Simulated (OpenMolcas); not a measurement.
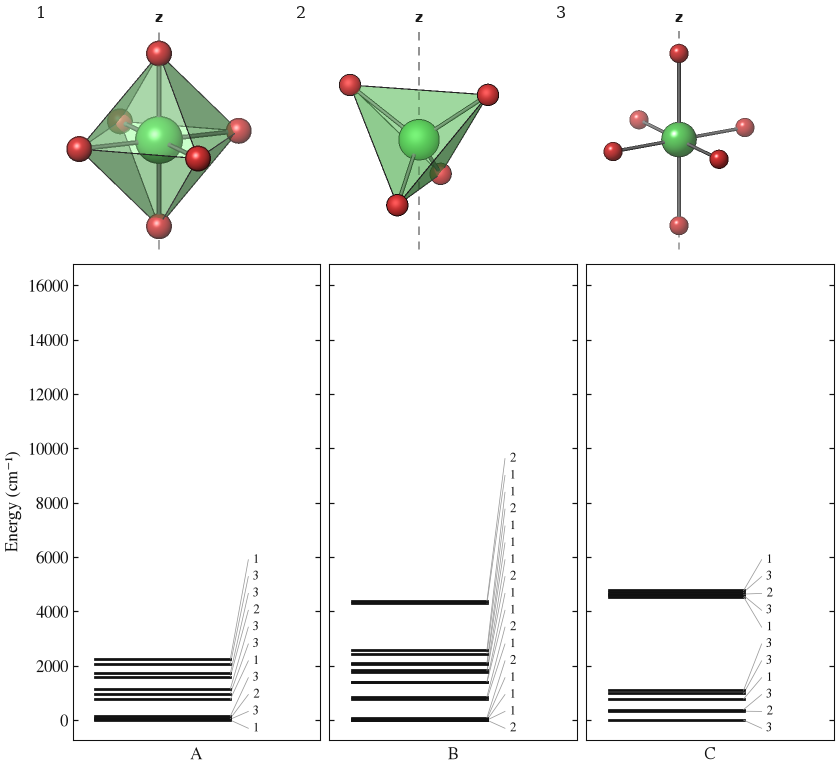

Ni⁴⁺ (3d⁶) among point charges in three arrangements (top) and its lowest levels in each (bottom, numbers are degeneracies). The calculation used state-averaged SS-CASPT2, IPEA shift 0.25, imaginary shift 0.1 hartree, closed shells 3s 3p correlated, active space 6 electrons in the shell 3d, basis ANO-RCC-VDZP, DKH2 scalar Hamiltonian, spin-orbit coupling by RASSI with atomic mean-field integrals (OpenMolcas).

(1) 6 point charges of −2 e at 1.85 Å, arranged as: octahedron (Oh)
(2) 4 point charges of −1 e at 2.14 Å, arranged as: tetrahedron (Td)
(3) 6 point charges of −2 e at 2.17 Å, arranged as: tetragonal octahedron (D4h), axial distortion 1.17

Question: Match the level schemes to the arrangements.

Answer: A is (2). The ground level is A₁, non-degenerate, 100 % from states of spin multiplicity 5. The next level lies at 34 cm⁻¹ (T₁). B is (3). The ground level is E, doubly degenerate, 100 % from states of spin multiplicity 5. Its principal g values are 0.00, 0.00 and 2.61, easy-axis. The next level lies at 0.70 cm⁻¹ (A₁). C is (1). The ground level is T₂, 3-fold degenerate, 100 % from states of spin multiplicity 5. The next level lies at 328 cm⁻¹ (E).

Limits of the model: point charges lack covalency, field too small at true ligand charges; small active space favours high spin, ground spin may be wrong.

Time and hardware: 3 timed runs behind this needed 5.9 to 8.6 s of wall time each, on one thread of Arm Neoverse V1. Launch command: `OMP_NUM_THREADS=1 MOLCAS_MEM=1689 MOLCAS_PROJECT=a pymolcas a.inp > a.log`. The hosts were shared, so the times are rough.
